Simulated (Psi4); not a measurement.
# NO (nitric oxide): UB3LYP/6-31G(d) (spherical functions)

Aim: the energy change on altering one bond length of NO (nitric oxide) at UB3LYP/6-31G* (spherical functions), from 2 runs. 

The calculation is run with Psi4 1.11.

4 further runs of the same task are left out: 2 that didn't finish, 2 set aside as unsound or not needed.

**Experimental background.**

From NIST CCCBDB, for the gas: dipole moment 0.15 D.

The runs below are set against these values where they give the same quantity.

### Step 1. The system as given

The species is NO (2 atoms), meant as a doublet with charge 0. As SMILES, `[N]=O`. The coordinates come from a PBE0-D4/def2-TZVP relaxation.

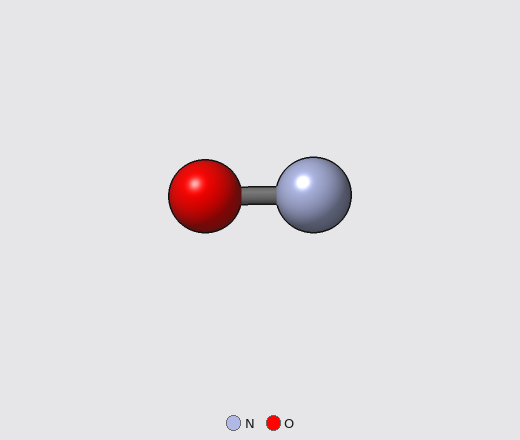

Viewed from a chosen angle; nitrogen light blue, oxygen red.

### Step 2. A single-point energy at UB3LYP/6-31G(d) (spherical functions)

File no.xyz:

```xyz
2
NO
N     -0.483620     0.177030    -0.243990
O      0.483620    -0.177030     0.243990
```

File no.py:

```python
import psi4

psi4.set_memory('2200 MB')
psi4.set_num_threads(1)
psi4.set_output_file('no.out', False)

with open('no.xyz') as f:
    atoms = ''.join(f.readlines()[2:])
geom = psi4.geometry('0 2\n' + atoms + 'symmetry c1')

psi4.set_options({
    'reference': 'uks',
    'puream': True,
    'e_convergence': 1e-09,
    'd_convergence': 1e-08,
    'scf_type': 'pk',
    'dft_radial_points': 99,
    'dft_spherical_points': 590,
    'maxiter': 100,
})

E = psi4.energy('b3lyp/6-31G*')
print('E =', round(E, 9))
```

On the command line:

```console
$ python no.py
```

no.out (excerpt; [...] marks lines left out):

```text
[...]
  Running in c1 symmetry.
[...]
  Nuclear repulsion =   26.000310596404550
[...]
  Multiplicity = 2
[...]
  Nalpha       = 8
  Nbeta        = 7
[...]
    Number of basis functions: 28
[...]
   @UKS iter   1:  -129.86513580425586   -3.30234e-01   7.42087e-03 ADIIS/DIIS
[...]
   @UKS iter  11:  -129.88444385392015   -2.16005e-12   5.07442e-09 DIIS
[...]
   @S^2 Observed:                7.524045496E-01
[...]
    Orbital Energies [Eh]
    ---------------------
    Alpha Occupied:
       1A    -19.285642     2A    -14.469012     3A     -1.255813
       4A     -0.681983     5A     -0.537289     6A     -0.511335
       7A     -0.481516     8A     -0.206915
    Alpha Virtual:
       9A     -0.096260    10A      0.329099    11A      0.622648
      12A      0.635512    13A      0.663279    14A      0.726449
      15A      0.830493    16A      0.880788    17A      0.890293
      18A      1.466275    19A      1.466659    20A      1.475753
      21A      1.521828    22A      1.521999    23A      1.920697
      24A      1.922988    25A      2.449489    26A      2.581696
[...]
  @UKS Final Energy:  -129.88444385392015
   => Energetics <=
    Nuclear Repulsion Energy =             26.0003105964045496
    One-Electron Energy =                -228.3741322082194074
    Two-Electron Energy =                  84.9206736187367000
    DFT Exchange-Correlation Energy =     -12.4312958608419883
    Empirical Dispersion Energy =           0.0000000000000000
    VV10 Nonlocal Energy =                  0.0000000000000000
    Total Energy =                       -129.8844438539201462
[...]
 Multipole Moments:
 ------------------------------------------------------------------------------------
     Multipole            Electronic (a.u.)      Nuclear  (a.u.)        Total (a.u.)
 ------------------------------------------------------------------------------------
 L = 1.  Multiply by 2.5417464519 to convert [e a0] to [Debye]
 Dipole X            :         -0.0000000            0.0000000           -0.0000000
 Dipole Y            :          0.0000000            0.0000000            0.0000000
 Dipole Z            :          0.0451475            0.0043215            0.0494690
 Magnitude           :                                                    0.0494690
[...]
```

The script printed:

```text
E = -129.884443854
```

It took 6.9 s on 1 thread of Intel Xeon at 2.50GHz (Skylake/Cascade Lake), shared host; peak memory 0.29 GiB.

### Step 3. The distorted shape: energy and forces at UB3LYP/6-31G(d) (spherical functions)

File input.dat:

```
memory 2.2 GB

molecule m {
  0 2
  N     -1.257450     0.460292    -0.634393
  O      0.483620    -0.177030     0.243990
  symmetry c1
}

set {
  basis                6-31G*
  reference            uks
  puream               true
  e_convergence        1e-09
  d_convergence        1e-08
  scf_type             pk
  dft_radial_points    99
  dft_spherical_points 590
  maxiter              100
}

result, w = gradient('b3lyp', return_wfn=True)
```

On the command line:

```console
$ psi4 -n 1 input.dat output.dat
```

output.dat (excerpt; [...] marks lines left out):

```text
[...]
  Running in c1 symmetry.
[...]
  Nuclear repulsion =   14.444302054149071
[...]
  Multiplicity = 2
[...]
  Nalpha       = 8
  Nbeta        = 7
[...]
    Number of basis functions: 28
[...]
   @UKS iter   1:  -129.00395330267685   -3.11508e-01   3.66841e-02 DIIS/ADIIS
[...]
   @UKS iter  18:  -129.66738981531401   -1.39266e-12   6.08909e-09 DIIS
[...]
   @S^2 Observed:                2.242857540E+00
[...]
  @UKS Final Energy:  -129.66738981531401
   => Energetics <=
    Nuclear Repulsion Energy =             14.4443020541490714
    One-Electron Energy =                -205.9842122377116596
    Two-Electron Energy =                  74.1668663619165045
    DFT Exchange-Correlation Energy =     -12.2943459936679123
    Empirical Dispersion Energy =           0.0000000000000000
    VV10 Nonlocal Energy =                  0.0000000000000000
    Total Energy =                       -129.6673898153140101
[...]
 Multipole Moments:
 ------------------------------------------------------------------------------------
     Multipole            Electronic (a.u.)      Nuclear  (a.u.)        Total (a.u.)
 ------------------------------------------------------------------------------------
 L = 1.  Multiply by 2.5417464519 to convert [e a0] to [Debye]
 Dipole X            :          0.0000000           -0.0000000            0.0000000
 Dipole Y            :          0.0000000            0.0000000            0.0000000
 Dipole Z            :         -0.2873917            0.0077790           -0.2796127
 Magnitude           :                                                    0.2796127
[...]
  -Total Gradient:
     Atom            X                  Y                   Z
    ------   -----------------  -----------------  -----------------
       1       -0.000000000000    -0.000000000000    -0.040119704441
       2       -0.000000000000    -0.000000000000     0.040119525991
[...]
```

Run time: 15 s. Hardware: 1 thread of Intel Xeon at 2.50GHz (Skylake/Cascade Lake), shared host; peak memory 0.29 GiB.

### Step 4. Summary of results

At UB3LYP/6-31G* (spherical functions):

| quantity | value |
| --- | --- |
| first shape: total energy | -129.88444 Eh |
| first shape: dipole moment | 0.13 D |
| first shape: HOMO energy (highest over α and β) | -5.63 eV |
| first shape: LUMO energy (lowest over α and β) | -2.62 eV |
| first shape: ⟨S²⟩ | 0.752 |
| distorted shape: total energy | -129.66739 Eh |
| distorted shape: dipole moment | 0.71 D |
| distorted shape: HOMO energy (highest over α and β) | -8.27 eV |
| distorted shape: LUMO energy (lowest over α and β) | -4.22 eV |
| distorted shape: ⟨S²⟩ | 2.243 |
| distorted shape: largest force on an atom | 2.063 eV/Å |
| energy change with the N1–O2 bond stretched from 1.140 to 2.052 Å | 5.906 eV |

In words: With the N1–O2 bond stretched from 1.140 to 2.052 Å the energy rises by 5.91 eV (570 kJ/mol). The first shape isn't relaxed at this level, so the change isn't measured from a minimum. The measured dipole moment is 0.15 D (NIST CCCBDB); the computed value is 0.02 D (16 %) too low. ⟨S²⟩ (distorted shape) is 2.24 where a pure doublet has 0.75: the reference is spin-contaminated.
